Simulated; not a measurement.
**GeNH2 (doublet): inputs that go wrong at twist about Ge1–N2 = 150.0°**

2 inputs are run for GeNH2 (doublet) as typed; the log has to tell whether the result can be used and what must change.

Program: an electronic-structure code, Gaussian basis. Level of theory: the settings change from run to run. These are calculated values, not measurements.

41 further runs of the same task are left out: 18 for a known fault of the program, 4 for a mislabelled method, 14 that didn't finish, 5 set aside as unsound or not needed.

### 1 The system

The geometry derives from a PBE0/def2-TZVP stationary point (not a proven minimum). One half is turned about the bond named; the halves are rigid. No spin-orbit coupling is included. The filled d shell of Ge may be among the frozen orbitals whatever the setting's name suggests; the logs give the count.

4 atoms, charge 0, spin multiplicity 2.

Atoms are counted from 1 here; the program's logs count them from 0.

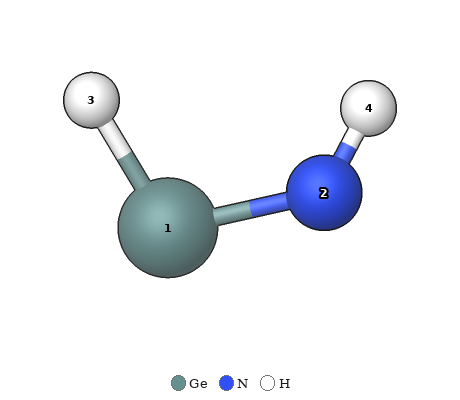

The geometry (germanium teal, nitrogen blue, hydrogen white); atoms are numbered from 1 in the order of the file.

As a file:

```xyz
4
charge 0, multiplicity 2
Ge    0.0046   -0.0675    0.2852
N     0.0046    0.1823   -1.4093
H     0.0046    1.3687    0.9461
H    -0.3982    0.9621   -1.9160
```

### 2 Try 1

Contents of in.yaml:

```yaml
crystal:
  periodic: [false, false, false]
  atoms:
    - {symbol: Ge, position_ang: [0.004579, -0.067486, 0.285200]}
    - {symbol: N, position_ang: [0.004579, 0.182262, -1.409281]}
    - {symbol: H, position_ang: [0.004579, 1.368694, 0.946115]}
    - {symbol: H, position_ang: [-0.398170, 0.962063, -1.915988]}
basis:
  gaussian: {orbitals: cc-pVDZ}
magnetization: {spin_polarized: false, initial_magnetization: 1}
hamiltonian: {pseudopotentials: {relativity: scalar}}
correlation: {active_space: {window: {electrons: 3, orbitals: 2}, states: [{multiplicity: 2, weights: [1, 1, 0.5, 0.5]}]}}
scf: {lower_state_search: full}
```

Started as:

```
$ dft run in.yaml --threads 1 --pin off --events-out ev --progress --plain --max-ram 2393MiB
```

The program printed:

```text
Functional definition: HF
  name "HF"
  cite "Fock, Z. Phys. 61, 126 (1930) doi:10.1007/BF01340294"
  parent pbe
  exchange = exact_x
  correlation = 0
999 factors; integrals over basis functions are off by at most 2.2e-7 eV
mean field evaluation 1: about -58444.6740 eV, gradient 4.0e1 eV
mean field evaluation 2: about -58444.7050 eV, gradient 4.0e1 eV
mean field evaluation 4: about -58448.8839 eV, gradient 9.1e0 eV
mean field evaluation 8: about -58449.2763 eV, gradient 8.4e-1 eV
mean field evaluation 16: about -58449.2956 eV, gradient 3.9e-2 eV
mean field evaluation 32: about -58449.9283 eV, gradient 1.5e0 eV
mean field evaluation 64: about -58449.8645 eV, gradient 2.3e0 eV
mean field evaluation 96: about -58450.0319 eV, gradient 6.8e-2 eV
mean field evaluation 128: about -58449.8249 eV, gradient 1.6e0 eV
mean field evaluation 160: about -58450.0319 eV, gradient 5.6e-2 eV
mean field -58450.03194208 eV, -2147.9990550167 hartree, gradient 3.3e-6 eV, S^2 0.750000; 12 other end points of the search recorded, 0 dependent functions left out
reference -58450.03194208 eV, -2147.9990550167 hartree; 21, 20 occupied and 30, 31 virtual orbitals, 999 factors
Error: 4 states are sought, and the space of determinants holds 2 states of this symmetry and spin
```

It took 3.2 s on 1 thread of Intel Xeon Platinum 8488C, shared host.

**Diagnosis.** The run stopped with an error. It says: «4 states are sought, and the space of determinants holds 2 states of this symmetry and spin». Cure: ask for fewer states or enlarge the space.

### 3 Try 2

Contents of in.yaml:

```yaml
crystal:
  periodic: [false, false, false]
  atoms:
    - {symbol: Ge, position_ang: [0.004579, -0.067486, 0.285200]}
    - {symbol: N, position_ang: [0.004579, 0.182262, -1.409281]}
    - {symbol: H, position_ang: [0.004579, 1.368694, 0.946115]}
    - {symbol: H, position_ang: [-0.398170, 0.962063, -1.915988]}
basis:
  gaussian: {orbitals: 6-31G}
magnetization: {spin_polarized: true, initial_magnetization: 5}
hamiltonian: {xc: hf}
output: {forces: true, orbitals: {seedname: orbitals}}
```

Same command.

The program printed:

```text
Functional definition: HF
  name "HF"
  cite "Fock, Z. Phys. 61, 126 (1930) doi:10.1007/BF01340294"
  parent pbe
  exchange = exact_x
  correlation = 0
449 factors; integrals over basis functions are off by at most 5.0e-4 eV
mean field evaluation 1: about -57966.3325 eV, gradient 9.6e0 eV
mean field evaluation 2: about -57966.3415 eV, gradient 9.6e0 eV
mean field evaluation 4: about -57967.5554 eV, gradient 1.8e0 eV
mean field evaluation 8: about -57967.6327 eV, gradient 2.9e-1 eV
mean field -57967.63654818 eV, -2130.2713512702 hartree, gradient 5.9e-5 eV, S^2 8.758956; 0 other end points of the search recorded, 0 dependent functions left out
the calculation of the forces begins
reference -57967.63654818 eV, -2130.2713512702 hartree; 23, 18 occupied and 19, 24 virtual orbitals, 449 factors
Total energy: -57967.63654818 eV, -2130.2713512702 hartree
Atom 0 at     0.004579    -0.067486     0.285200 Å, force     0.325768    -1.793483    11.299347 eV/Å
Atom 1 at     0.004579     0.182262    -1.409281 Å, force     0.154093     1.207085    -8.875261 eV/Å
Atom 2 at     0.004579     1.368694     0.946115 Å, force    -0.019638    -0.564544    -0.589326 eV/Å
Atom 3 at    -0.398170     0.962063    -1.915988 Å, force    -0.460223     1.150943    -1.834761 eV/Å
Dipole moment:    -0.021508     0.112837    -0.521751 e Å
```

Wall time 0.72 s (1 thread of Intel Xeon Platinum 8488C, shared host).

**Diagnosis.** The run converged, which proves nothing about the input. Far too many unpaired electrons are asked for. Its energy belongs to the state of multiplicity 6, not to the doublet that was meant. Cure: set initial_magnetization to that of the wanted state.

### 4 How the runs ended

```csv
try,level,ended,cause,time
1,"CASSCF(3,2)/cc-pVDZ",stopped by an error,"4 states are sought, and the space of determinants holds 2 states of this symmetry and spin",3.2 s
2,HF/6-31G,converged,far too many unpaired electrons are asked for,0.72 s
```

1 stopped by an error, 1 converged. The input that converges on a wrong geometry or spin is the dangerous one: no error points at it, so geometry and ⟨S²⟩ have to be checked.
